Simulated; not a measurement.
# Where Li_i (void) puts its levels in the gap of CaO (Fm-3m)

Wanted: the transition levels of a interstitial in CaO (Fm-3m), from a cell of 54 host atoms with 1 Li put in.

Main program and level: unnamed code; place-levels on r2SCAN runs: charge-transition levels and formation energies with image-charge correction and potential alignment at the atomic sites; PAW set soft_1.

## 1. The structure

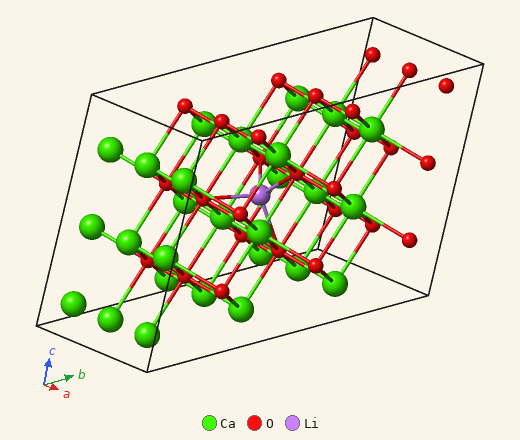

Start, viewed slightly off an axis; calcium green, oxygen red, lithium purple. Bonds to atoms that aren't drawn are left out.

The cell holds 55 atoms: 27 Ca, 27 O and 1 Li. Cell: a = 10.173 Å, b = 10.173 Å, c = 10.173 Å, α = 60.0°, β = 60.0°, γ = 60.0°. It derives from CaO (space group Fm-3m). Nearest the centre at fractional (0.083, 0.750, 0.750): Li55 at 0.00 Å, O54 at 2.08 Å, Ca17 at 2.08 Å, Ca5 at 2.08 Å, O16 at 2.08 Å, O12 at 2.08 Å, Ca13 at 2.08 Å, Ca35 at 2.08 Å.

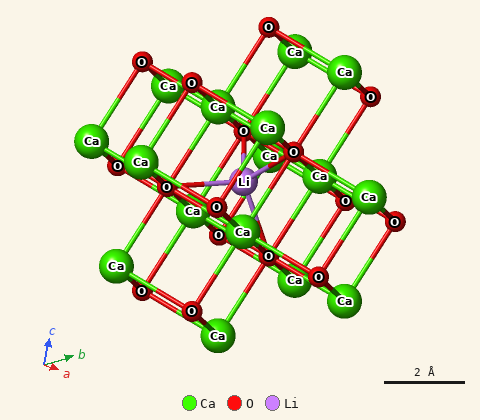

The atoms within 5 Å of the centre.

Structure file:

```xyz
55
Lattice="0.0000 7.1931 7.1931 7.1931 0.0000 7.1931 7.1931 7.1931 0.0000" Properties=species:S:1:pos:R:3 pbc="T T T"
Ca    0.0000    0.0000    0.0000
O     2.3977    2.3977    2.3977
Ca    2.3977    2.3977    0.0000
O     4.7954    4.7954    2.3977
Ca    4.7954    4.7954    0.0000
O     7.1931    7.1931    2.3977
Ca    2.3977    0.0000    2.3977
O     4.7954    2.3977    4.7954
Ca    4.7954    2.3977    2.3977
O     7.1931    4.7954    4.7954
Ca    7.1931    4.7954    2.3977
O     9.5908    7.1931    4.7954
Ca    4.7954    0.0000    4.7954
O     7.1931    2.3977    7.1931
Ca    7.1931    2.3977    4.7954
O     9.5908    4.7954    7.1931
Ca    9.5908    4.7954    4.7954
O    11.9885    7.1931    7.1931
Ca    0.0000    2.3977    2.3977
O     2.3977    4.7954    4.7954
Ca    2.3977    4.7954    2.3977
O     4.7954    7.1931    4.7954
Ca    4.7954    7.1931    2.3977
O     7.1931    9.5908    4.7954
Ca    2.3977    2.3977    4.7954
O     4.7954    4.7954    7.1931
Ca    4.7954    4.7954    4.7954
O     7.1931    7.1931    7.1931
Ca    7.1931    7.1931    4.7954
O     9.5908    9.5908    7.1931
Ca    4.7954    2.3977    7.1931
O     7.1931    4.7954    9.5908
Ca    7.1931    4.7954    7.1931
O     9.5908    7.1931    9.5908
Ca    9.5908    7.1931    7.1931
O    11.9885    9.5908    9.5908
Ca    0.0000    4.7954    4.7954
O     2.3977    7.1931    7.1931
Ca    2.3977    7.1931    4.7954
O     4.7954    9.5908    7.1931
Ca    4.7954    9.5908    4.7954
O     7.1931   11.9885    7.1931
Ca    2.3977    4.7954    7.1931
O     4.7954    7.1931    9.5908
Ca    4.7954    7.1931    7.1931
O     7.1931    9.5908    9.5908
Ca    7.1931    9.5908    7.1931
O     9.5908   11.9885    9.5908
Ca    4.7954    4.7954    9.5908
O     7.1931    7.1931   11.9885
Ca    7.1931    7.1931    9.5908
O     9.5908    9.5908   11.9885
Ca    9.5908    9.5908    9.5908
O    11.9885   11.9885   11.9885
Li   10.7896    5.9942    5.9942
```

Known beforehand: the electronic dielectric constant, 3.85, and the static one, 16.67, computed on the host (DFPT, PBEsol, on the r2SCAN cell), and a cell off the functional's own equilibrium shifts the ionic part.

The cell's shortest repeat is 10.2 Å.

## 2. What was run first

A transition level is the Fermi level at which two charge states cost the same, so each charge needs its own total energy, at its own relaxed structure.

Each atom starts 0.05 Å or so off its site in a random direction: a symmetric start keeps its symmetry, and would miss off-centre moves and Jahn–Teller distortions. Forces are taken at one point at (¼, ¼, ¼). The cell holds 1 electron fewer than the neutral one, with a uniform background that keeps it neutral on the whole.

The sampling was tested on the host first: at the k-points planned (1x1x1 shifted 0.25 0.25 0.25) its energy lies 0.005 eV an atom from the dense-mesh value, under the bound of 0.02 eV set for this test; that bounds the host's error, not the defect's.

One of the inputs; charge, spin and start change from state to state.

qp1.relax/input.yaml reads:

```yaml
crystal:
  lattice:
    - [0.0, 2.39769239, 2.39769239]
    - [2.39769239, 0.0, 2.39769239]
    - [2.39769239, 2.39769239, 0.0]
  atoms:
    - { symbol: Ca, position: [0.0, 0.0, 0.0] }
    - { symbol: O, position: [0.5, 0.5, 0.5] }
  supercell: [3, 3, 3]
  defects: [{ interstitial: { symbol: Li, position: [0.083333, 0.75, 0.75] } }]
total_charge: 1
basis:
  ecutwfc: 500
  xc_grid: 2
hamiltonian:
  xc: r2scan
  pseudopotentials: { kind: paw, paw: { folder: soft_1 } }
kpoints:
  mp_grid: { grid: [1, 1, 1], shift: [0.25, 0.25, 0.25] }
scf:
  occupations: { method: fixed }
  max_iter: 60
output:
  forces: true
  charged_corrections: { epsilon: 3.85, static_epsilon: 16.67 }
relax:
  f_tol: 0.02
  max_steps: 80
  random_displacement: { amplitude: 0.05, seed: 1483 }
checkpoint:
  write: "../qp1.relax.run"
  compress: false
  write_wavefunctions: true
  write_every: 100000
```

Run with:

```
$ dft run input.yaml --threads 4 --pin off --max-ram 7536MiB --backend cpu --events-out ev --progress --plain --runs-dir out
```

Defect states can disperse in a cell of this size, so the energy is taken again at a 2×2×2 shifted mesh, on the relaxed structure.

The run of this state that the levels use, under r2SCAN:

qp1.point/input.yaml reads:

```yaml
crystal:
  checkpoint: "../qp1.relax.run"
  host: checkpoint
total_charge: 1
basis:
  ecutwfc: 500
  xc_grid: 2
hamiltonian:
  xc: r2scan
  pseudopotentials: { kind: paw, paw: { folder: soft_1 } }
kpoints:
  mp_grid: { grid: [2, 2, 2], shift: [0.5, 0.5, 0.5] }
scf:
  occupations: { method: fermi_dirac, width: 0.01 }
  max_iter: 60
output:
  forces: true
  eigenvalues: true
  charged_corrections:
    epsilon: 3.85
    static_epsilon: 16.67
    defect_position: [0.083333, 0.75, 0.75]
  eigenstates: { localisation: true }
  populations: true
  band_densities: [{ bands: [v1, v1] }, { bands: [c1, c1] }]
  write_density: true
  write_potential: true
  volumetric_format: npy
checkpoint:
  read: "../qp1.relax.run"
  write: "../qp1.point.run"
  compress: false
  write_wavefunctions: false
  write_every: 100000
```

Relaxations under r2SCAN at one point at (¼, ¼, ¼); times on 4 threads of Arm Neoverse V1, shared host:

```tsv
charge	moment (μB)	occupations	outcome	steps	largest displacement against the far atoms (Å)	time
0	1	fixed	converged	10	0.22	6.6 min
+1	0	fixed	converged	5	0.21	88 s
```

Single points under r2SCAN at a 2×2×2 shifted mesh; times on 4 threads of Arm Neoverse V1, shared host:

```tsv
charge	moment (μB)	occupations	outcome	time
0	1	fermi-dirac	converged	4.6 min
+1	0	fermi-dirac	converged	1.9 min
```

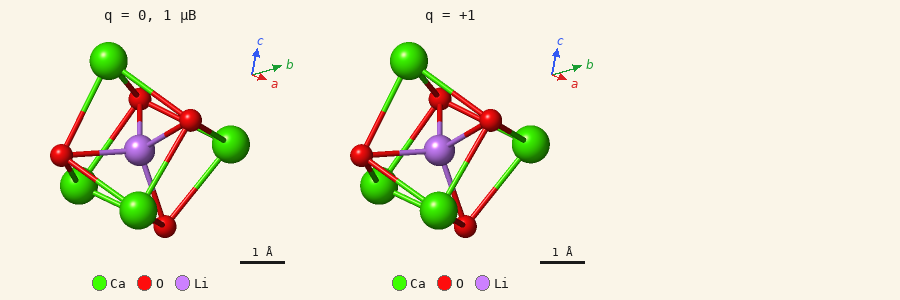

The structures near the centre after relaxation with r2SCAN, by charge.

Distances (Å) from Li55 to the nearest atoms after relaxation with r2SCAN:

```tsv
charge	moment (μB)	1.	2.	3.	4.	5.	6.
0	1	O 1.94	O 1.94	O 1.94	O 1.95	Ca 2.28	Ca 2.29
+1	0	O 1.94	O 1.94	O 1.94	O 1.95	Ca 2.28	Ca 2.28
```

## 3. place-levels, r2SCAN

A charged cell interacts with its images and the background, and its potential has another zero than the host's. place-levels removes the first by a point-charge model, screened by the static dielectric constant since the ions have relaxed around the charge, and the second by comparing potentials at atoms far from the defect.

The host is a run of the defect-free crystal in the same cutoffs, grids and k-points, so that basis and sampling errors cancel in part in the differences. The host is run in a cell of 2 atoms on a matching mesh. Its band edges are searched through the zone by a band path, so the gap is smaller than, or equal to, that on the mesh. Chemical potentials are energies per atom of Li (bcc), run with the same functional and cutoff.

levels.point.yaml reads:

```yaml
host:
  run: host.point.run
states: [q0_M1.point.run, qp1.point.run]
geometry_from:
  q0_M1.point.run: q0_M1.relax.run
  qp1.point.run: qp1.relax.run
chemical_potentials:
  Li:
    energy: -205.132397
    dataset: <sha256 of the dataset>
epsilon: 3.85
static_epsilon: 16.67
vertical:
  - { from: qp1.point.run, to: qp1.point_neutral.run }
```

Run with:

```
$ dft place-levels levels.point.yaml -- --threads 4 --pin off --max-ram 7536MiB
```

Numbers of over 12 decimals in the logs are rounded to 6 here.

The program printed:

```text
[... repeated set-up lines and file paths are left out, and long positions are rounded to six places ...]
(+1/0) 4.227 eV above the valence edge (+4.324 eV without the band-filling correction), in the conduction band
formation energy of charge +1: -1.213 eV with the Fermi level at the valence edge
formation energy of charge 0: +3.014 eV with the Fermi level at the valence edge
vertical +1 to 0: no energy, since no alignment is typed
  the change from vertical[0].from (qp1.point.run) to vertical[0].to (qp1.point_neutral.run): by its potential at epsilon 3.85 it stands at 0.654 0.330 0.329, with an rms radius of about 6.4 Å (3.7 3.7 3.7 Å across the planes of the cell's vectors); [...]
  edges by r2scan, gap 4.197 eV; the host is sampled to repeats of 20.35 Å
  the defect's cells are sampled to repeats of 20.35 Å, like sampling
  charge +1: -64854.3131 eV with its correction of +0.237 eV, at epsilon 16.67, aligned at sites: +0.0992 eV, mean over 22 atomic sites at or beyond 5.09 Å from the defect at [0.0833, 0.7500, 0.7500], with +0.000000 for the charge's moments and without [...]
  charge 0: +0.000 eV for its dipole among its images, +0.000 omitted
  states[0] (q0_M1.point.run): levels filled in part (TS 0.003 eV): its energy is of no whole electron's
  of states[1] (qp1.point.run): how wide its charge is, is not read beside other atoms or cores, and a band state would take no correction. [...]
  of states[0] (q0_M1.point.run): a band-filling correction moves a carrier to the host's band edge, which changes its energy by -0.097 eV; [...]
  of vertical[0].from (qp1.point.run): it parts from the run at its places by a charge that spreads by about 3.7 Å along one vector (1.4 Å or more is wide), by its potential at epsilon 3.85, taken for that of held ions (one typed too small widens it), where [...]
  vertical[0].to (qp1.point_neutral.run): levels filled in part (TS 0.003 eV): its energy is of no whole electron's
  of vertical[0].to (qp1.point_neutral.run): its moments are held at its close (magnetization.spin_locking), by a field of 0.084 eV a Bohr magneton, and its energy and levels are of the state that this holds: a run that lets them go can end lower; [...]
```

It took 0.23 s on 4 threads of Arm Neoverse V1, shared host.

Levels between the charges placed, in eV above the valence top:

```tsv
	gap (eV)	(+1/0)
r2SCAN	4.20	4.23
```

Corrections by state:

```tsv
charge	moment (μB)	image terms and alignment (eV)	band filling (eV)	ε used	over the lowest of its charge, as the program ranks them, band filling apart (eV)
+1	0.0	0.237	-	16.67	0.000
0	1.0	0.000	-0.097	-	0.000
```

The charged structures listed were also run neutral, and place-levels reads from each pair, by the potential or the spins, how wide the charge is by which they differ; that can be the carrier of either run.

```tsv
charge	rms radius (Å)	spread where it is widest against the cell (Å)	wide from (Å)	reading
+1	6.4	3.71	1.44	wide
```

The neutral runs of these pairs need not share the spin of the lowest neutral state, and very wide values only mean spread over the cell.

From the program's caveats on the states, each cut to its opening words:

- charge +1: how wide its charge is, is not read beside other atoms or cores, and a band state would take no correction
- charge 0 (1 μB): a band-filling correction moves a carrier to the host's band edge, which changes its energy by -0.097 eV
- charge 0 (1 μB): its alignment with the host at atomic sites is doubtful: the mean over the far sites moves by -0.0586 eV from their farther parts to their nearer, more than [...]
- charge 0 (1 μB): its displacements don't fall off away from the defect: farther atoms stand 0.011 Å off the host's places
- charge 0 (1 μB): its moments are held at its close (magnetization.spin_locking), by a field of 0.082 eV a Bohr magneton, and its energy and levels are of the state that this [...]
- charge 0 (1 μB): flagged: stability check not made

The host's formation energy from the elements is -3.216 eV per atom; it sets how far the chemical potentials can move.

Limit set by the element alone; other compounds of these elements are not counted. Chemical potentials from the elements' reference states: Ca 0.00 eV, O -6.43 eV, Li 0.00 eV. Formation energies (Ca-rich), with the Fermi level at the valence top and at the conduction bottom (gap 4.20 eV):

```tsv
charge	at valence top (eV)	at conduction bottom (eV)	correction included (eV)
+1	-1.21	2.98	0.24
0	3.01	3.01	-0.10
```

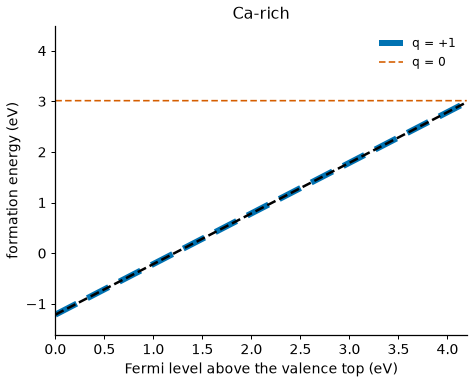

Formation energy against Fermi level; the thick line follows the lowest charge state.

Limit set by the element alone; other compounds of these elements are not counted. Chemical potentials from the elements' reference states: O 0.00 eV, Ca -6.43 eV, Li 0.00 eV. Formation energies (O-rich), with the Fermi level at the valence top and at the conduction bottom (gap 4.20 eV):

```tsv
charge	at valence top (eV)	at conduction bottom (eV)	correction included (eV)
+1	-1.21	2.98	0.24
0	3.01	3.01	-0.10
```

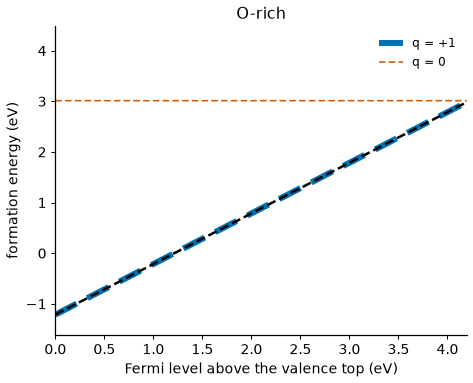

Formation energy against Fermi level; the thick line follows the lowest charge state.

The charge transition levels (eV, zero at the valence-band top of the host):

```tsv
	conduction bottom	valence top
Li_i (void)	4.20	0.00
```

```tsv
	level	energy (eV)
Li_i (void)	(+1/0)	4.23
```

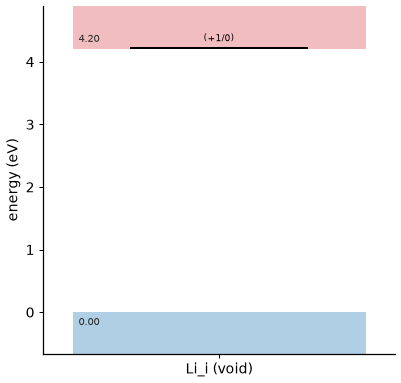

Charge transition levels. Shaded: valence and conduction bands.

## 4. The same at the relaxations' own k-points

The relaxations' own energies give the levels at their sampling, for comparison.

levels.relax_mesh.yaml reads:

```yaml
host:
  run: host.relax.run
states: [q0_M1.relax.run, qp1.relax.run]
chemical_potentials:
  Li:
    energy: -205.132397
    dataset: <sha256 of the dataset>
```

Run with:

```
$ dft place-levels levels.relax_mesh.yaml -- --threads 4 --pin off --max-ram 7536MiB
```

The program printed:

```text
[...]
formation energy of charge +1: -1.219 eV with the Fermi level at the valence edge
formation energy of charge 0: +3.003 eV with the Fermi level at the valence edge
  edges by r2scan, gap 4.183 eV; the host is sampled to repeats of 10.17 Å
[... the lines on each state left out ...]
```

It took 0.09 s on 4 threads.

Levels between neighbouring charges, in eV above the valence top:

```tsv
	gap (eV)	(+1/0)
one point at (¼, ¼, ¼)	4.18	4.22
a 2×2×2 shifted mesh	4.20	4.23
```

Going from one point at (¼, ¼, ¼) to a 2×2×2 shifted mesh moves formation energies against the elements by up to 0.01 eV; band-filling terms, which differ between samplings, are in these energies.

## 5. What came out

* gap of the host: 4.20 eV (r2SCAN)
* level (plus 1/0): 4.23 eV above the valence top, past the conduction bottom (4.32 eV above the valence top without the band-filling term)
* lowest of the charges placed, just above the valence top (0.02 eV): +1
* lowest of the charges placed, just below the conduction bottom (0.02 eV): +1
* lowest formation energy at mid-gap of the charges run, Ca-rich: 0.89 eV
* lowest formation energy at mid-gap of the charges run, O-rich: 0.89 eV

What this shows: Of the charges placed (0 and +1), +1 is the lowest from 0.02 eV above the valence top to 0.02 eV below the conduction bottom, a gap of 4.20 eV. Charges above +1 and below 0 were not placed, so these runs say nothing of levels that involve them. States placed: +1 at 0 μB; 0 at 1 μB. Other spin states or structures, where not listed, weren't placed. The program finds carriers beyond a band edge of the host and adds a band-filling term at charge 0 (-0.10 eV); steps to such a charge show no bound level, and a defect level inside a band would be read the same way. Li is taken at its element; compounds, which aren't counted here, bound the chemical potentials and would shift these formation energies. Going from one point at (¼, ¼, ¼) to a 2×2×2 shifted mesh moves formation energies against the elements by up to 0.01 eV; band-filling terms, which differ between samplings, are in these energies. The program doubts the alignment of potentials for at least one state, a sign that the cell is small. Keep in mind: r2SCAN makes the gap too small and tends to spread out bound carriers; where a gas molecule sets a chemical potential or the host's formation energy, its binding is uncorrected.

[Logs are printed without paths, hosts, clocks, repeated set-up lines and the standing remarks that a program may print on its own settings, such as how far it seeks lower states.]

[Hosts, paths, dates, database ids (printed as entryN), source tags and the programs' standing remarks are cut or masked in the printed files.]

[Where a table of states has a column of steps, it counts the stored structures, which are thinned; the runs took as many ionic steps or more.]

[A defect's name tells the site on which it was built; relaxed atoms can leave that site.]

[For some hosts the program warned that the k-mesh of the response run may be too coarse for force constants and the static dielectric constant; such warnings are not shown here.]
